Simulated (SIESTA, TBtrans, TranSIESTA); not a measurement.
# Green-function transport: 1,7-heptanediamine between two Au chains, part 5 of 5

The experiment to be met: break-junction conductances of alkanediamines with 2 to 8 carbon atoms on gold decay with β = 0.91 ± 0.03 per methylene group (Single-molecule circuits with well-defined molecular conductance (2006), arXiv cond-mat/0603281). Aim: the current through 1,7-heptanediamine between two Au chains as the bias grows, with the potential solved under bias. The current runs along the third cell vector; the first and last atoms are layers of the leads.

SIESTA 5.4.2, TranSIESTA 5.4.2 and TBtrans 5.4.2; PBE, numerical atomic orbitals (DZP), PseudoDojo norm-conserving files converted to PSML; Green functions with half-infinite leads (the session's first sound run).

So far, transmission at the Fermi level: step 4 (transmission at zero bias) 7.5e-5; step 11 (bias 0.8 V) 7.1e-5; step 12 (bias 1 V) 6.9e-5; step 15 (case bias reversed, bias -0.2 V) 6.7e-5; step 16 (case bias reversed, bias -0.4 V) 7.0e-5.

### 17. Self-consistent junction under bias, case bias reversed, bias -0.6 V

This step: PBE, numerical atomic orbitals (DZP), PseudoDojo norm-conserving files converted to PSML; open system by non-equilibrium Green functions (TranSIESTA 5.4.2).

The bias moves on to -0.6 V from the last converged density.

Contents of DEV.fdf:

```
SystemLabel DEV
NumberOfAtoms 37
NumberOfSpecies 4
%block ChemicalSpeciesLabel
  1 79 Au
  2 1 H
  3 7 N
  4 6 C
%endblock ChemicalSpeciesLabel
LatticeConstant 1.0 Ang
%block LatticeVectors
  10.609207 0.000000 0.000000
  0.000000 10.901549 0.000000
  0.000000 0.000000 36.694415
%endblock LatticeVectors
AtomicCoordinatesFormat Ang
%block AtomicCoordinatesAndAtomicSpecies
  5.304603 5.450774 1.300000 1
  5.304603 5.450774 3.900000 1
  5.304603 5.450774 6.500000 1
  5.304603 5.450774 9.100000 1
  5.304603 5.450774 11.700000 1
  6.297013 4.248689 12.539692 2
  4.991410 3.711702 13.356658 2
  5.729062 4.414882 13.369390 3
  7.012154 3.250004 14.544499 2
  7.357228 4.985526 14.547891 2
  6.551450 4.243836 14.561093 4
  5.702728 4.412083 15.820213 4
  5.234779 5.404705 15.822530 2
  4.891596 3.672938 15.824030 2
  7.359207 4.984150 17.084077 2
  6.549040 4.244782 17.084078 4
  7.016552 3.252577 17.084200 2
  4.892454 3.673131 18.347207 2
  5.702703 4.412372 18.347208 4
  5.235272 5.404585 18.347208 2
  7.016552 3.252575 19.610214 2
  6.549038 4.244781 19.610337 4
  7.359205 4.984149 19.610341 2
  4.891596 3.672930 20.870384 2
  5.234773 5.404698 20.871885 2
  5.702725 4.412078 20.874202 4
  6.551446 4.243832 22.133323 4
  7.357225 4.985522 22.146523 2
  7.012150 3.250000 22.149919 2
  5.729059 4.414881 23.325025 3
  4.991403 3.711704 23.337756 2
  6.297008 4.248685 24.154724 2
  5.304603 5.450774 24.994415 1
  5.304603 5.450774 27.594415 1
  5.304603 5.450774 30.194415 1
  5.304603 5.450774 32.794415 1
  5.304603 5.450774 35.394415 1
%endblock AtomicCoordinatesAndAtomicSpecies
XC.Functional GGA
XC.Authors PBE
PAO.BasisSize DZP
PAO.EnergyShift 0.01 Ry
PAO.SplitNorm 0.15
Mesh.Cutoff 300 Ry
ElectronicTemperature 300 K
Spin non-polarized
MaxSCFIterations 120
SCF.MustConverge true
SCF.DM.Tolerance 0.002
SCF.H.Tolerance 0.03 eV
TS.SCF.DM.Tolerance 0.0001
TS.SCF.H.Tolerance 3.675e-04 Ry
SCF.Mixer.Method Pulay
SCF.Mixer.Weight 0.1
SCF.Mixer.History 4
WriteMullikenPop 1
%block kgrid.MonkhorstPack
  1 0 0 0.0
  0 1 0 0.0
  0 0 5 0.0
%endblock kgrid.MonkhorstPack
%block TS.Elecs
  Left
  Right
%endblock TS.Elecs
%block TS.Elec.Left
  HS ELEC.TSHS
  DM-init bulk
  chemical-potential Left
  semi-inf-direction -A3
  electrode-position 1
  bulk true
  Eta 0.0001 eV
  Out-of-core true
  tbt.Out-of-core false
%endblock TS.Elec.Left
%block TS.Elec.Right
  HS ELEC.TSHS
  DM-init bulk
  chemical-potential Right
  semi-inf-direction +A3
  electrode-position end -1
  bulk true
  Eta 0.0001 eV
  Out-of-core true
  tbt.Out-of-core false
%endblock TS.Elec.Right
%block TS.ChemPots
  Left
  Right
%endblock TS.ChemPots
%block TS.ChemPot.Left
  mu V/2
  contour.eq
    begin
      C-Left
      T-Left
    end
%endblock TS.ChemPot.Left
%block TS.Contour.C-Left
  part circle
  from -130.0 eV + V/2 to -10 kT + V/2
  points 40
  method g-legendre
%endblock TS.Contour.C-Left
%block TS.Contour.T-Left
  part tail
  from prev to inf
  points 10
  method g-fermi
%endblock TS.Contour.T-Left
%block TS.ChemPot.Right
  mu -V/2
  contour.eq
    begin
      C-Right
      T-Right
    end
%endblock TS.ChemPot.Right
%block TS.Contour.C-Right
  part circle
  from -130.0 eV - V/2 to -10 kT - V/2
  points 40
  method g-legendre
%endblock TS.Contour.C-Right
%block TS.Contour.T-Right
  part tail
  from prev to inf
  points 10
  method g-fermi
%endblock TS.Contour.T-Right
TS.Elecs.Neglect.Principal true
TS.Contours.Eq.Pole 2.5 eV
%block TS.Contours.nEq
  neq
%endblock TS.Contours.nEq
%block TS.Contour.nEq.neq
  part line
  from -|V|/2 - 5 kT to |V|/2 + 5 kT
  delta 0.02 eV
  method mid-rule
%endblock TS.Contour.nEq.neq
SaveElectrostaticPotential true
DM.UseSaveDM true
SolutionMethod transiesta
TS.Voltage -0.6 eV
TS.SCF.dQ.Converge false
TS.Contours.nEq.Eta 0.005 eV
```

Run with:

```bash
OMP_NUM_THREADS=1 mpirun -n 4 siesta DEV.fdf > reverse.scf-0.6.out
```

The program printed:

```text
[...]
initatomlists: Number of atoms, orbitals, and projectors:     37   397   412
siesta: k-grid: Number of k-points = 3
ts: Voltage                                         =   -0.6000 Volts
Attempting to read DM, EDM from TSDE file... Succeeded...
InitMesh: MESH = 120 x 120 x 384 = 5529600
[...]
iscf     Eharris(eV)        E_KS(eV)     FreeEng(eV)     dDmax    Ef(eV) dHmax(eV)
[...]
ts-scf:    5   -49678.296255   -49678.288931   -49678.288931  0.000836 -5.095359  0.006228
ts-q:   131.418    56.557     0.415    56.557     0.414 -0.197E+00
[...]
ts-q:   131.418    56.557     0.415    56.557     0.414 -0.197E+00
ts-scf:    8   -49678.287390   -49678.287405   -49678.287405  0.000037 -5.095359  0.000517
[...]
SCF Convergence by DM+H criterion
max |DM_out - DM_in|         :     0.0000367471
max |H_out - H_in|      (eV) :     0.0005168420
     Q(TS) - Q(dev)          :    -0.1965132595
SCF cycle converged after 8 iterations
Total charge                  [Q]  :    245.80349
Excess charge                [dQ]  : -1.96513E-01
siesta:         Total =  -42285.763241
siesta:         Fermi =      -5.095359
dhscf: Vacuum level (max, mean) =    0.377849   -0.638629 eV
Job completed
```

Wall time 31 s (4 MPI ranks of Arm Neoverse N1, shared host); peak memory 1.4 GiB.

Electrostatic, mean over the points within 1.5 Å of the atoms' projections. The potential energy less that at 0 V, bias -0.6 V by z:

```csv
z (Å),"potential energy less that at 0 V, bias -0.6 V (eV)"
0,-0.300
5,-0.276
10,-0.268
15,-0.123
20,0.0608
25,0.235
30,0.275
35,0.293
```

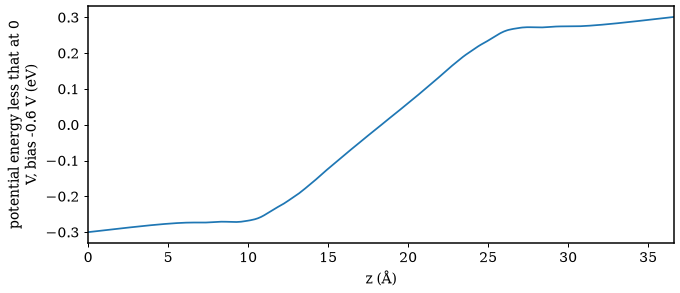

Potential energy less that at 0 V, bias -0.6 V, plotted against z.

The open region is not held to a fixed charge; it ends 0.20 electron under neutrality, which is much: levels can be shifted.

### 18. Transmission and current under bias, case bias reversed, bias -0.6 V

This step: PBE, numerical atomic orbitals (DZP), PseudoDojo norm-conserving files converted to PSML; open system by non-equilibrium Green functions (TBtrans 5.4.2).

Contents of TBT.fdf:

```
TS.Voltage -0.6 eV
%block TBT.k
  1 0 0 0.0
  0 1 0 0.0
  0 0 1 0.0
%endblock TBT.k
%block TBT.Contour.line
  from -2.0125 eV to 2.0125 eV
  delta 0.025 eV
  method mid-rule
%endblock TBT.Contour.line
TBT.T.Bulk true
TBT.DOS.Gf true
TBT.T.Eig 3
TBT.Elecs.Eta 0.0001 eV
TBT.DOS.A true
TBT.Current.Orb true
%include DEV.fdf
```

Run with:

```bash
OMP_NUM_THREADS=1 mpirun -n 4 tbtrans TBT.fdf > reverse.tbt-0.6.out
```

The program printed:

```text
[set-up: chosen lines alone; mixer, timer, moment and ruler lines and repeats of a warning are left out throughout]
                           *  WELCOME TO TBtrans  *
reinit: Reading from file TBT.fdf
reinit: System Label: DEV
tbt: Number of transport k-points = 1
tbt: Electronic temperature (reference)             =  300.0000 K
tbt: Voltage                                        =   -0.6000 Volts
tbt:           >> Electrodes <<
tbt: >> Left
tbt:   Chemical shift                               =   -0.300000 eV
tbt:   Electronic temperature                       =  300.000000 K
[...]
tbt:   Electronic temperature                       =  300.000000 K
tbt:   Electrode self-energy imaginary Eta          =  0.1000E-03 eV
ts:              >> TBtrans contour <<
 Left principal cell is perfect!
 Right principal cell is perfect!
Region (31): [A]-device
  [ 4 -- 34 ]
  [ 1 -- 3 ]
  [ 4 -- 5 ]
  [ 35 -- 37 ]
  [ 33 -- 34 ]
Region (5): [TRI] device region
tbt: [memory] sum of electrode and sparse: 2.434 MB
tbt: Estimated file size of DEV.TBT.nc: 25.601 MB
[...]
Currents (ensure entire Fermi function window):
Left -> Right, V [V] / I [A]: -.600000     V / -.169766E-08 A
Left -> Right, V [V] / P [W]: -.600000     V / -.431328E-09 W
```

The job ended after 3.3 s (4 MPI ranks; peak memory 0.27 GiB).

One spin; bias -0.6 V. Table of transmission by energy, zero at the mean Fermi level:

```
energy (eV)  transmission
    -2.0000       0.00238
    -1.7500       0.00370
    -1.5000       0.00134
    -1.2500        5.2e-4
    -1.0000        2.9e-4
    -0.7500        2.1e-4
    -0.5000        1.3e-4
    -0.2500        1.0e-4
     0.0000        7.2e-5
     0.2500        5.4e-5
     0.5000        3.7e-5
     0.7500        2.7e-5
     1.0000        2.0e-5
     1.2500        1.6e-5
     1.5000        1.2e-5
     1.7500        1.0e-5
     2.0000        8.2e-6
```

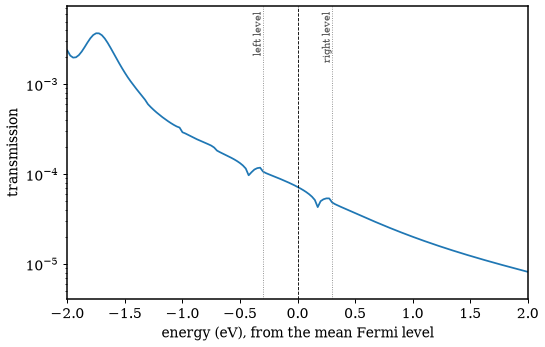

Transmission against energy.

The current is -3.40 nA for both spins, so I/V is 7.3e-5 G0. TBtrans prints one spin, half of that. By hand: Landauer's sum over the window from -0.3 to 0.3 eV: T at five even points is 1.1e-4, 8.9e-5, 7.2e-5, 5.2e-5, 4.9e-5, Simpson's rule gives a mean of 7.2e-5, and I ≈ 77.48 µS × 7.2e-5 × -0.6 V = -3.34 nA, with sharp Fermi edges.

### 19. The series together

The series side by side:

```csv
bias (V),"current (A, both spins)"
-0.6,-3.40e-9
-0.4,-2.24e-9
-0.2,-1.09e-9
0.2,1.09e-9
0.4,2.24e-9
0.6,3.39e-9
0.8,4.56e-9
1,5.75e-9
```

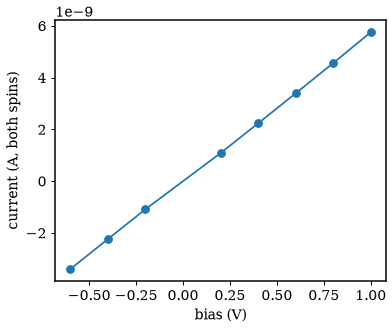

The series as plots.

The runs together. Table of transmission by energy, zero at the mean Fermi level:

| energy (eV) | -0.6 | -0.4 | 0.2 | 0.4 | 0.8 | 1 |
| --- | --- | --- | --- | --- | --- | --- |
| -2.0000 | 0.00238 | 0.00372 | 0.00830 | 0.00372 | 0.00554 | 0.00163 |
| -1.9250 | 0.00200 | 0.00446 | 0.0103 | 0.00446 | 0.00146 | 0.00534 |
| -1.8250 | 0.00292 | 0.00560 | 0.00714 | 0.00560 | 0.00139 | 9.4e-4 |
| -1.7500 | 0.00370 | 0.00448 | 0.00423 | 0.00447 | 0.00203 | 0.00102 |
| -1.5000 | 0.00134 | 0.00116 | 0.00107 | 0.00116 | 0.00164 | 0.00187 |
| -1.2500 | 5.2e-4 | 5.2e-4 | 5.0e-4 | 5.2e-4 | 5.8e-4 | 6.7e-4 |
| -1.0000 | 2.9e-4 | 3.0e-4 | 2.9e-4 | 3.0e-4 | 3.1e-4 | 3.3e-4 |
| -0.7500 | 2.1e-4 | 1.9e-4 | 1.9e-4 | 1.9e-4 | 2.1e-4 | 2.0e-4 |
| -0.5000 | 1.3e-4 | 1.4e-4 | 1.4e-4 | 1.4e-4 | 1.2e-4 | 1.3e-4 |
| -0.2500 | 1.0e-4 | 1.1e-4 | 9.1e-5 | 1.1e-4 | 9.7e-5 | 9.8e-5 |
| 0.0000 | 7.2e-5 | 7.0e-5 | 6.7e-5 | 7.0e-5 | 7.1e-5 | 6.9e-5 |
| 0.2500 | 5.4e-5 | 5.2e-5 | 5.2e-5 | 5.2e-5 | 4.5e-5 | 5.0e-5 |
| 0.5000 | 3.7e-5 | 3.7e-5 | 3.7e-5 | 3.7e-5 | 3.7e-5 | 3.8e-5 |
| 0.7500 | 2.7e-5 | 2.7e-5 | 2.6e-5 | 2.7e-5 | 2.7e-5 | 2.8e-5 |
| 1.0000 | 2.0e-5 | 2.0e-5 | 2.0e-5 | 2.0e-5 | 2.0e-5 | 2.1e-5 |
| 1.2500 | 1.6e-5 | 1.5e-5 | 1.5e-5 | 1.5e-5 | 1.6e-5 | 1.6e-5 |
| 1.5000 | 1.2e-5 | 1.2e-5 | 1.2e-5 | 1.2e-5 | 1.2e-5 | 1.3e-5 |
| 1.7500 | 1.0e-5 | 1.0e-5 | 1.0e-5 | 1.0e-5 | 1.0e-5 | 1.0e-5 |
| 2.0000 | 8.2e-6 | 8.2e-6 | 8.2e-6 | 8.2e-6 | 8.2e-6 | 8.2e-6 |

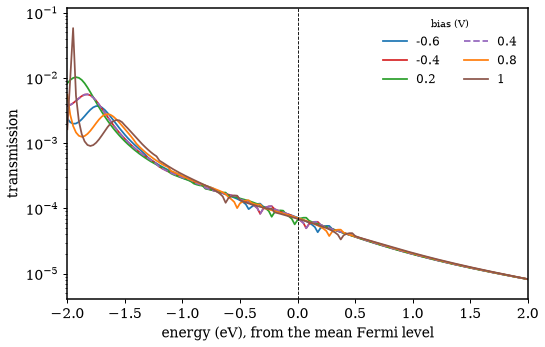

Transmission against energy.

### 20. Current against voltage, case bias reversed

This step: PBE, numerical atomic orbitals (DZP), PseudoDojo norm-conserving files converted to PSML; open system by non-equilibrium Green functions (SIESTA post-processed).

Table of current through one cell, both spins by bias:

```
bias (V)  self-consistent (nA)  from the zero-bias transmission (nA)
   0.000                     0                                     0
  -0.200                 -1.09                                 -1.14
  -0.400                 -2.24                                 -2.19
  -0.600                 -3.40                                 -3.36
```

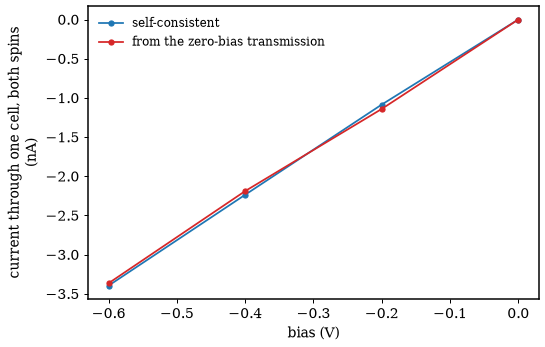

Current through one cell, both spins, plotted against bias.

### 21. The electrode run with other settings

This step: PBE, numerical atomic orbitals (DZP), PseudoDojo norm-conserving files converted to PSML; periodic bulk run (SIESTA 5.4.2).

System of this step: principal layer of the lead. The cell holds 3 atoms: 3 Au. Its edges and angles: a = 10.609 Å, b = 10.902 Å, c = 7.800 Å, α = 90.0°, β = 90.0°, γ = 90.0°. Vacuum lies along a and b. The structure's axis is c.

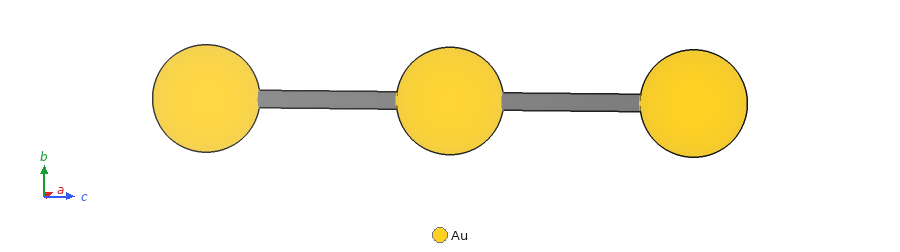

The cell of this step (gold yellow).

Contents of ELEC.fdf:

```
SystemLabel ELEC
NumberOfAtoms 3
NumberOfSpecies 4
%block ChemicalSpeciesLabel
  1 79 Au
  2 1 H
  3 7 N
  4 6 C
%endblock ChemicalSpeciesLabel
LatticeConstant 1.0 Ang
%block LatticeVectors
  10.609207 0.000000 0.000000
  0.000000 10.901549 0.000000
  0.000000 0.000000 7.800000
%endblock LatticeVectors
AtomicCoordinatesFormat Ang
%block AtomicCoordinatesAndAtomicSpecies
  5.304603 5.450774 1.300000 1
  5.304603 5.450774 3.900000 1
  5.304603 5.450774 6.500000 1
%endblock AtomicCoordinatesAndAtomicSpecies
XC.Functional GGA
XC.Authors PBE
PAO.BasisSize DZP
PAO.EnergyShift 0.01 Ry
PAO.SplitNorm 0.15
Mesh.Cutoff 300 Ry
ElectronicTemperature 300 K
Spin non-polarized
MaxSCFIterations 50
SCF.MustConverge true
SCF.DM.Tolerance 0.0001
SCF.H.Tolerance 0.001 eV
SCF.Mixer.Method Pulay
SCF.Mixer.Weight 0.1
SCF.Mixer.History 10
WriteMullikenPop 1
%block kgrid.MonkhorstPack
  1 0 0 0.0
  0 1 0 0.0
  0 0 40 0.0
%endblock kgrid.MonkhorstPack
Diag.ParallelOverK true
TS.HS.Save true
TS.DE.Save true
```

Run with:

```bash
OMP_NUM_THREADS=1 mpirun -n 4 siesta ELEC.fdf > main.v0.lead.out
```

The program printed:

```text
[citations, the echo of the input, basis dumps, timers and the abort block are left out]
Parallelisations: MPI
NetCDF support
NetCDF-4 support
Lua support
DFT-D3 support

Runtime information:

                           ***********************
                           *  WELCOME TO SIESTA  *
                           ***********************

 NOTE: Siesta V5 introduces some new defaults for basis-set generation
 NOTE: which might lead to slightly different numerical results.
 NOTE: Please see the manual for full details and compatibility measures.

reinit: Reading from file ELEC.fdf

reinit: -----------------------------------------------------------------------
reinit: System Name:
reinit: -----------------------------------------------------------------------
reinit: System Label: ELEC
reinit: -----------------------------------------------------------------------

initatom: Reading input for the pseudopotentials and atomic orbitals ----------
Species number:   1 Atomic number:   79 Label: Au
Species number:   2 Atomic number:    1 Label: H
Species number:   3 Atomic number:    7 Label: N
Species number:   4 Atomic number:    6 Label: C

Ground state valence configuration (from tables):   6s01  6p00  5d10  5f00
Ground state valence configuration (from tables):   1s01  2p00  3d00  4f00
Ground state valence configuration (from tables):   2s02  2p03  3d00  4f00
Ground state valence configuration (from tables):   2s02  2p02  3d00  4f00

---- Processing specs for species: Au
pseudo_read: ERROR: Pseudopotential file not found: Au.{vps,psf,psml}

Stopping Program from Node:    0
Stopping Program from Node:    0
```

The job ended after 0.54 s (4 MPI ranks; peak memory 0.27 GiB).

The program refused the input before any cycle.

The fault put into the input: a pseudopotential set that isn't there (pseudo = "dojo-sr-scan-0.4").

The files named were not found; the set has to be one that is installed.

### 22. Results

```yaml
conductance_first_run: 7.7e-5 G₀
current_at_1_v_first_run: 5.75 nA
current_at_minus_0p6_v_bias_reversed: -3.40 nA
```

**Reading.** The junction conducts 7.7e-5 G0 at zero bias and carries 5.75 nA at 1 V. At ±0.6 V the two polarities carry the same current, as the symmetry of the junction demands. The junction passes 0.0043 % of what the lead's channels allow (their thermal mean is 1.78), which is tunnelling. At 1 V the self-consistent current is 0.96 times what the zero-bias transmission gives. The geometry stands as built, unrelaxed; at zero bias the first case bears forces up to 4.4 eV/Å on atoms away from the electrode layers. The open region's charge is off by over 0.1 electron in 6 of the runs shown, so levels there can be shifted. Semilocal functionals misplace molecular levels, as a rule towards the Fermi level. A band edge of the lead lies within 0.04 eV of the Fermi level in the case first run, so small shifts move those values. The leads are evenly spaced chains of single atoms, an idealisation: real ones can dimerise or buckle, and some carry moments. Spin-orbit coupling is left out. Of the session's 25 records, 6 are not shown: repeated electrode runs and relaxations, cycles of the same form as earlier ones, some side tests of settings, or summaries that rest on unsound runs.

[Logs are printed without paths, hosts, clocks, repeated set-up lines and the standing remarks that a program may print on its own settings, such as how far it seeks lower states.]

[Hosts, paths, dates, database ids (printed as entryN), source tags and the programs' standing remarks are cut or masked in the printed files.]

[The hand estimate by Mott's formula is printed only where it lies within 25 % of the full integral.]
